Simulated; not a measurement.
# CaSe: Seebeck coefficient, conductivity and power factor with electrons

CaSe, cubic, space group Fm3̄m (No. 225); a = 5.912 Å, at 600 K. Bands from Quantum ESPRESSO (PBE, 16 × 16 × 16 k-points) were interpolated to a fine mesh. The Boltzmann equation is solved for rigid bands with a constant relaxation time τ.

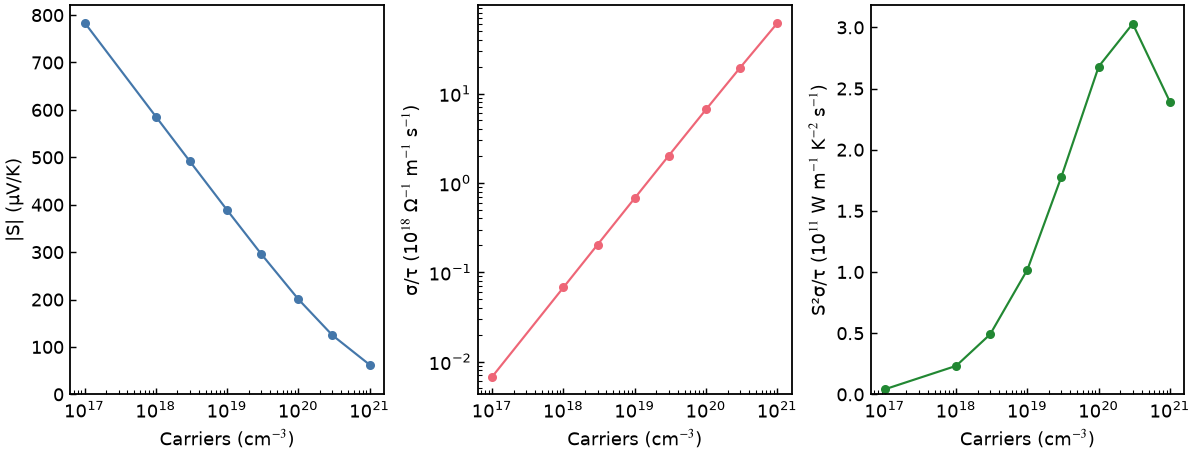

|S| falls with doping while the conductivity rises, so their combination S²σ has a best doping. Of the dopings shown, 3 × 10²⁰ cm⁻³ gives the largest S²σ/τ, 3.03 × 10¹¹ W m⁻¹ K⁻² s⁻¹, with |S| = 125 µV/K. To turn this into a power factor one needs τ, which these bands don't give: with τ = 10 fs it would be 30 µW cm⁻¹ K⁻². Whether the crystal can be doped that far is another question. Spin–orbit coupling is left out.

Unless a measurement is named, the values are calculated.

Wall times in the study that this comes from, which may hold more runs than are used here (CaSe, 2 atoms), on shared hosts:

| program | run | level | k-mesh | cutoff | dense mesh | hardware | runs | wall time |
| --- | --- | --- | --- | --- | --- | --- | --- | --- |
| Quantum ESPRESSO's pw.x | SCF | PBE | 6×6×6 to 8×8×8 | 40 Ry to 86 Ry | – | 8 MPI ranks of Arm Neoverse N1 | 10 | 4.2 to 14 s each |
| Quantum ESPRESSO's pw.x | states at fixed density | PBE | 16×16×16 to 20×20×20 | 40 Ry to 86 Ry | 16×16×16 to 20×20×20 | 8 MPI ranks of Arm Neoverse N1 | 3 | 11 to 72 s each |
| Quantum ESPRESSO's pw.x | bands at fixed density | PBE | – | 40 Ry to 86 Ry | – | 8 MPI ranks of Arm Neoverse N1 | 9 | 2.5 to 30 s each |
| Quantum ESPRESSO's ph.x | phonons by linear response | PBE | 8×8×8 | 86 Ry | – | 8 MPI ranks of Arm Neoverse N1 | 1 | 4.3 min |
| Quantum ESPRESSO's dynmat.x | zone-centre modes, IR and Raman | PBE | 8×8×8 | 86 Ry | – | 1 thread of Arm Neoverse N1 | 2 | 0.48 to 0.49 s each |
| Quantum ESPRESSO's pw.x | SCF | PBE, spin-orbit | 8×8×8 | 86 Ry | – | 8 MPI ranks of Arm Neoverse N1 | 1 | 45 s |
| Quantum ESPRESSO's pw.x | states at fixed density | PBE, spin-orbit | 14×14×14 | 86 Ry | 14×14×14 | 8 MPI ranks of Arm Neoverse N1 | 1 | 2.3 min |
| Quantum ESPRESSO's pw.x | bands at fixed density | PBE, spin-orbit | – | 86 Ry | – | 8 MPI ranks of Arm Neoverse N1 | 1 | 2.9 min |

Each time is that of one step. Some steps read the files of earlier runs, which need not all be listed here.

[This study's Quantum ESPRESSO runs used version 7.5.]
